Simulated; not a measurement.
# Band gap of Be5Pt (F-43m) from density functionals to GW

Wanted: a ladder of band gaps for Be5Pt (F-43m), from density functionals to G0W0.

Method: density functionals, hybrids and G0W0, plane waves, PAW.

**The experiments to reproduce.**

- Gap 30 meV: upper bound on transport gap from Arrhenius analysis of resistivity; Arrhenius fit of electrical resistivity in diamond anvil cell; bulk crystal (arc-melted polycrystal, slightly Be-rich with Be inclusions) (“Remarkable low-energy properties of the pseudogapped semimetal Be5Pt”, 2020, arxiv:2005.08327).

This is a report of a sequence of runs, with most program output left out.

In doubt: masses and optical values from hybrid runs of this build are listed as unsure (steps 7, 8), which bears on the screening that GW takes from such a start.

### Step 1. The starting structure

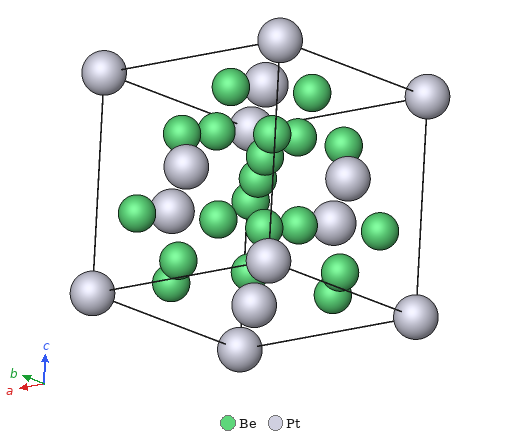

The starting structure, seen from a free direction (beryllium green, platinum light grey). This picture shows the conventional cell, with its axes. Some periodic images of atoms are drawn too.

The cell and positions are those that the Materials Project relaxed with its own functionals (PBE, PBE+U or r2SCAN), kept fixed. Spin-orbit coupling is left out unless a step names it.

The logs state that the PAW files were generated under PBE.

### Step 2. LDA on the 6×6×6 mesh

Levels along a band path and on the mesh show where this functional puts the band edges.

This step: DFT, LDA, plane waves, PAW; PAW set soft_1.

Input file input.yaml:

```yaml
crystal:
  lattice:
    - [0.0, 2.98130207, 2.98130207]
    - [2.98130207, 0.0, 2.98130207]
    - [2.98130207, 2.98130207, 0.0]
  atoms:
    - { symbol: Be, position: [0.25, 0.25, 0.25] }
    - { symbol: Be, position: [0.62426262, 0.62426262, 0.12721213] }
    - { symbol: Be, position: [0.62426262, 0.12721213, 0.62426262] }
    - { symbol: Be, position: [0.12721213, 0.62426262, 0.62426262] }
    - { symbol: Be, position: [0.62426262, 0.62426262, 0.62426262] }
    - { symbol: Pt, position: [0.0, 0.0, 0.0] }
kpoints:
  mp_grid: { grid: [6, 6, 6] }
  band_path:
    path:
      - [[0.0, 0.0, 0.0], [-0.5, -0.5, 0.0], [-0.375, -0.375, 0.25]]
      - [[-0.375, 0.0, 0.375], [0.0, 0.0, 0.0], [0.0, 0.0, 0.5], [-0.5, -0.25, 0.25], [-0.5, -0.5, 0.0]]
    npoints: 10
hamiltonian:
  xc: lda
  pseudopotentials: { kind: paw, paw: { folder: soft_1 }, xc_functional: pbe }
scf:
  occupations: { method: fermi_dirac, width: 0.02 }
  n_extra_bands: 6
output:
  eigenvalues: true
  write_density: true
  write_potential: true
  elf: true
  volumetric_format: npy
```

The run is started by

```console
> dft run input.yaml --threads 4 --pin off --max-ram 138240MiB --backend cuda --events-out ev --progress --plain --runs-dir out --devices 1 --max-vram 26GiB
```

It took 3.3 s on 1 × NVIDIA H100 80GB HBM3 (shared by 3 runs) with 4 threads of AMD EPYC 7R13 (Zen 3), shared host; peak memory 0.89 GiB; 2.5 s of CPU time.

Numbers from this step:

```
filled bands         : 14
gap                  : 0.1729 eV
valence top at       : k = (-0.150, 0.000, 0.150)
conduction bottom at : X
least direct gap     : 0.7741 eV
```

Over mesh and path the gap is 0.173 eV, from k = (-0.150, 0.000, 0.150) to k = (-0.500, -0.500, 0.000). The least direct gap found is 0.774 eV, at k = (-0.500, -0.250, 0.250).

### Step 3. LDA+SOC on the 6×6×6 mesh

This run has two-component orbitals with spin-orbit coupling.

This step: DFT, LDA with spin-orbit coupling, plane waves, PAW; PAW set soft_1.

input.yaml, the sections that differ from step 2:

```yaml
kpoints:
  mp_grid: { grid: [6, 6, 6] }
  band_path:
    path:
      - [0.0, 0.0, 0.0]
      - [-0.5, -0.5, 0.0]
      - [-0.375, -0.375, 0.25]
      - [-0.375, 0.0, 0.375]
      - [0.0, 0.0, 0.5]
      - [-0.5, -0.25, 0.25]
      - [-0.15, 0.0, 0.15]
    npoints: 1
hamiltonian:
  xc: lda
  pseudopotentials: { kind: paw_fr, paw: { folder: soft_1 }, xc_functional: pbe }
scf:
  occupations: { method: fermi_dirac, width: 0.02 }
  n_extra_bands: 12
magnetization:
  noncollinear: true
  spin_orbit: true
# crystal, output: as in step 2
```

The job ended after 5.7 s (1 × NVIDIA H100 80GB HBM3 (shared by 3 runs) with 4 threads; peak memory 0.91 GiB).

Numbers from this step:

| Item | Value |
| --- | --- |
| gap | 0.09068 eV |
| valence top at | k = (-0.150, 0.000, 0.150) |
| conduction bottom at | W |
| least direct gap | 0.6750 eV |

Over mesh and listed points the gap is 0.091 eV, from k = (-0.150, 0.000, 0.150) to k = (-0.500, -0.250, 0.250). The least direct gap found is 0.675 eV, at k = (-0.500, -0.250, 0.250). A gap this narrow can be one between bands that have crossed; their order was not checked. It is no wider than five times the smearing of 0.02 eV. LDA+SOC against LDA: 0.091 − 0.173 = −0.082 eV. Mesh, set of files and cutoff are the same, but the conduction bottom lies at another k point, so this need not be the shift of one pair of states. The spin-orbit run sees mesh and listed points alone, so its gap is an upper bound: the coupling can move an edge off these points, the more so as this crystal has no centre of inversion, and the change over the zone, its sign included where it is small, is not known. The order of the bands was not checked, so with a gap cut this far they may have crossed.

### Step 4. HSE06 on the 4×4×4 mesh

HSE06 mixes in a quarter of exact exchange at short range.

This step: DFT, HSE06, plane waves, PAW; PAW set soft_1.

input.yaml: that of step 3 with these lines changed.

```diff
@@ -13,3 +13,3 @@
 kpoints:
-  mp_grid: { grid: [6, 6, 6] }
+  mp_grid: { grid: [4, 4, 4] }
   band_path:
@@ -25,10 +25,7 @@
 hamiltonian:
-  xc: lda
-  pseudopotentials: { kind: paw_fr, paw: { folder: soft_1 }, xc_functional: pbe }
+  xc: hse06
+  pseudopotentials: { kind: paw, paw: { folder: soft_1 } }
 scf:
-  occupations: { method: fermi_dirac, width: 0.02 }
-  n_extra_bands: 12
-magnetization:
-  noncollinear: true
-  spin_orbit: true
+  occupations: { method: fixed }
+  n_extra_bands: 6
 output:
```

Wall time 9.7 s (1 × NVIDIA H100 80GB HBM3 (shared by 3 runs) with 4 threads); peak memory 1.1 GiB.

This step gave:

```
gap                     : 0.3746 eV
valence top at          : k = (-0.150, 0.000, 0.150)
conduction bottom at    : X
least direct gap        : 1.117 eV
exact-exchange fraction : 0.25
```

Over mesh and listed points the gap is 0.375 eV, from k = (-0.150, 0.000, 0.150) to k = (-0.500, -0.500, 0.000). The least direct gap found is 1.117 eV, at k = (-0.500, -0.250, 0.250). On the 4×4×4 mesh alone the same run gives 0.702 eV, so that mesh misses an edge of HSE06: 0.702 − 0.375 = +0.327 eV. HSE06 against LDA: 0.375 − 0.173 = +0.202 eV. The runs also differ in mesh (6×6×6 and 4×4×4) and occupations, so how much of this comes from the functional alone is not known. The program's warnings for this run: metallic iterate.

### Step 5. HSE06+SOC on the 4×4×4 mesh

This step: DFT, HSE06 with spin-orbit coupling, plane waves, PAW; PAW set soft_1.

input.yaml: that of step 4 with these lines changed.

```diff
@@ -26,11 +26,10 @@
   xc: hse06
-  pseudopotentials: { kind: paw, paw: { folder: soft_1 } }
+  pseudopotentials: { kind: paw_fr, paw: { folder: soft_1 } }
 scf:
-  occupations: { method: fixed }
-  n_extra_bands: 6
+  occupations: { method: fermi_dirac, width: 0.02 }
+  n_extra_bands: 12
+magnetization:
+  noncollinear: true
+  spin_orbit: true
 output:
   eigenvalues: true
-  write_density: true
-  write_potential: true
-  elf: true
-  volumetric_format: npy
```

Elapsed: 21 s, on 1 × NVIDIA H100 80GB HBM3 (shared by 3 runs) with 4 threads; peak memory 1.5 GiB.

Numbers from this step:

```
gap                     : 0.3617 eV
valence top at          : k = (-0.150, 0.000, 0.150)
conduction bottom at    : W
least direct gap        : 1.016 eV
exact-exchange fraction : 0.25
```

Over mesh and listed points the gap is 0.362 eV, from k = (-0.150, 0.000, 0.150) to k = (-0.500, -0.250, 0.250). The least direct gap found is 1.016 eV, at k = (-0.500, -0.250, 0.250). HSE06+SOC against HSE06: 0.362 − 0.375 = −0.013 eV. Mesh, set of files and cutoff are the same, but the conduction bottom lies at another k point, so this need not be the shift of one pair of states. The spin-orbit run sees mesh and listed points alone, so its gap is an upper bound: the coupling can move an edge off these points, the more so as this crystal has no centre of inversion, and the change over the zone, its sign included where it is small, is not known.

### Step 6. G0W0@LDA, 6×6×6 mesh, 891 empty bands, screening to 380 eV, hard PAW files

G0W0 replaces the xc potential by a self-energy built once from the orbitals of the start. Levels are corrected in the window of bands that the input names, at points of the mesh.

This step: G0W0 on LDA, plane waves, PAW.

Input file input.yaml:

```yaml
crystal:
  lattice:
    - [0.0, 2.98130207, 2.98130207]
    - [2.98130207, 0.0, 2.98130207]
    - [2.98130207, 2.98130207, 0.0]
  atoms:
    - { symbol: Be, position: [0.25, 0.25, 0.25] }
    - { symbol: Be, position: [0.62426262, 0.62426262, 0.12721213] }
    - { symbol: Be, position: [0.62426262, 0.12721213, 0.62426262] }
    - { symbol: Be, position: [0.12721213, 0.62426262, 0.62426262] }
    - { symbol: Be, position: [0.62426262, 0.62426262, 0.62426262] }
    - { symbol: Pt, position: [0.0, 0.0, 0.0] }
kpoints:
  mp_grid: { grid: [6, 6, 6] }
hamiltonian:
  xc: lda
  pseudopotentials: { kind: paw, source: dft }
scf:
  occupations: { method: fixed }
gw:
  n_empty_bands: 891
  ecut_chi: 380
  qp_bands: [v2, c2]
  qp_kpoints: band_edges
  screening: { model: contour_deformation }
```

Elapsed: 2.1 min, on 1 × NVIDIA H100 80GB HBM3 (shared by 3 runs) with 4 threads; peak memory 4.9 GiB; 4.2 min of CPU time.

This step gave:

```
bands summed                                    : 910
RPA ε∞ on this mesh (eigenvalues)               : 23.24, 23.24, 23.24
plane waves in the screening matrix             : 893
G0W0 gap over the corrected points              : 0.5053 eV
k of the valence top                            : 0, 0.1667, -0.1667
k of the conduction bottom                      : 0, -0.5, -0.5
starting gap on the mesh                        : 0.2801 eV
Z at the valence top                            : 0.7859
Z at the conduction bottom                      : 0.7602
least direct G0W0 gap over the corrected points : 1.548 eV
```

Over 11 of 16 irreducible mesh points the G0W0 gap is 0.505 eV, from k = (0.000, 0.167, -0.167) to k = (0.000, -0.500, -0.500). The LDA gap of this run on the mesh is 0.280 eV. The two states that bound the G0W0 gap lie that far apart at the start, so the correction of the gap is 0.505 − 0.280 = +0.225 eV. The program's warnings for this run: metallic iterate.

### Step 7. G0W0@HSE06, 6×6×6 mesh, 315 empty bands, screening to 190 eV, hard PAW files

This step: G0W0 on HSE06, plane waves, PAW.

input.yaml: that of step 6 with these lines changed.

```diff
@@ -15,3 +15,3 @@
 hamiltonian:
-  xc: lda
+  xc: hse06
   pseudopotentials: { kind: paw, source: dft }
@@ -20,4 +20,4 @@
 gw:
-  n_empty_bands: 891
-  ecut_chi: 380
+  n_empty_bands: 315
+  ecut_chi: 190.0
   qp_bands: [v2, c2]
```

The job ended after 99 s (1 × NVIDIA H100 80GB HBM3 (shared by 3 runs) with 4 threads; peak memory 2.9 GiB; 3.6 min of CPU time).

This step gave:

```yaml
bands_summed: 334
rpa_eps_infinity_on_this_mesh_eigenvalues: 17.90, 17.90, 17.90
plane_waves_in_the_screening_matrix: 331
g0w0_gap_over_the_corrected_points: 0.6845 eV
k_of_the_valence_top: 0, 0.1667, -0.1667
k_of_the_conduction_bottom: 0.1667, -0.5, -0.3333
starting_gap_on_the_mesh: 0.5004 eV
z_at_the_valence_top: 0.8053
z_at_the_conduction_bottom: 0.7892
least_direct_g0w0_gap_over_the_corrected_points: 1.743 eV
```

Over 12 of 16 irreducible mesh points the G0W0 gap is 0.685 eV, from k = (0.000, 0.167, -0.167) to k = (0.167, -0.500, -0.333). The HSE06 gap of this run on the mesh is 0.500 eV. Other states bound it: the two that bound the G0W0 gap lie 0.558 eV apart in HSE06, so state for state the correction is 0.685 − 0.558 = +0.127 eV, while gap against gap it is 0.685 − 0.500 = +0.185 eV. G0W0@HSE06 against G0W0@LDA with 334 bands (a further run, in the table below): 0.685 − 0.585 = +0.100 eV, with the same mesh, files and cutoffs, and both edges at the same k points. The program's warnings for this run: metallic iterate.

### Step 8. G0W0@PBE0, 6×6×6 mesh, 315 empty bands, screening to 190 eV, hard PAW files

This step: G0W0 on PBE0, plane waves, PAW.

input.yaml: that of step 7 with these lines changed.

```diff
@@ -15,3 +15,3 @@
 hamiltonian:
-  xc: hse06
+  xc: pbe0
   pseudopotentials: { kind: paw, source: dft }
```

Run time: 98 s. Hardware: 1 × NVIDIA H100 80GB HBM3 (shared by 3 runs) with 4 threads; peak memory 2.7 GiB.

This step gave:

```
bands summed                                    : 334
RPA ε∞ on this mesh (eigenvalues)               : 14.50, 14.50, 14.50
plane waves in the screening matrix             : 331
G0W0 gap over the corrected points              : 0.7664 eV
k of the valence top                            : 0, 0.1667, -0.1667
k of the conduction bottom                      : 0.1667, -0.5, -0.3333
starting gap on the mesh                        : 1.108 eV
Z at the valence top                            : 0.8183
Z at the conduction bottom                      : 0.8040
least direct G0W0 gap over the corrected points : 1.835 eV
```

Over 12 of 16 irreducible mesh points the G0W0 gap is 0.766 eV, from k = (0.000, 0.167, -0.167) to k = (0.167, -0.500, -0.333). The PBE0 gap of this run on the mesh is 1.108 eV. Other states bound it: the two that bound the G0W0 gap lie 1.133 eV apart in PBE0, so state for state the correction is 0.766 − 1.133 = −0.367 eV, while gap against gap it is 0.766 − 1.108 = −0.342 eV. G0W0@PBE0 against G0W0@HSE06 with 334 bands: 0.766 − 0.685 = +0.081 eV, with the same mesh, files and cutoffs, and both edges at the same k points. The program's warnings for this run: coarse exchange mesh; metallic iterate.

(Part 1 of 2 ends here.)

[Paths, hosts, dates, memory and timing lines, banners, echoed tables and standing remarks are left out of the program output.]

[Logs are printed without paths, hosts, clocks, repeated set-up lines and the standing remarks that a program may print on its own settings, such as how far it seeks lower states.]

[Runs of the session that timed out or met a known fault of the program may be left out.]

[Cells called generated may have been cut or substituted from an entry of the Crystallography Open Database or the Materials Project.]

[Hosts, paths, dates, database ids (printed as entryN), source tags and the programs' standing remarks are cut or masked in the printed files.]

[Where an RPA ε∞ is given, it is that of the G0W0 mesh and is not shown converged in it. Names of k-points follow the symmetry that the program found, which can be lower than the space group named. Band edges on a path are those of the sampled points; other points can move an edge, and change direct to indirect where valleys lie close.]

[Hybrid gaps are those of their k-mesh and are not shown converged in it.]
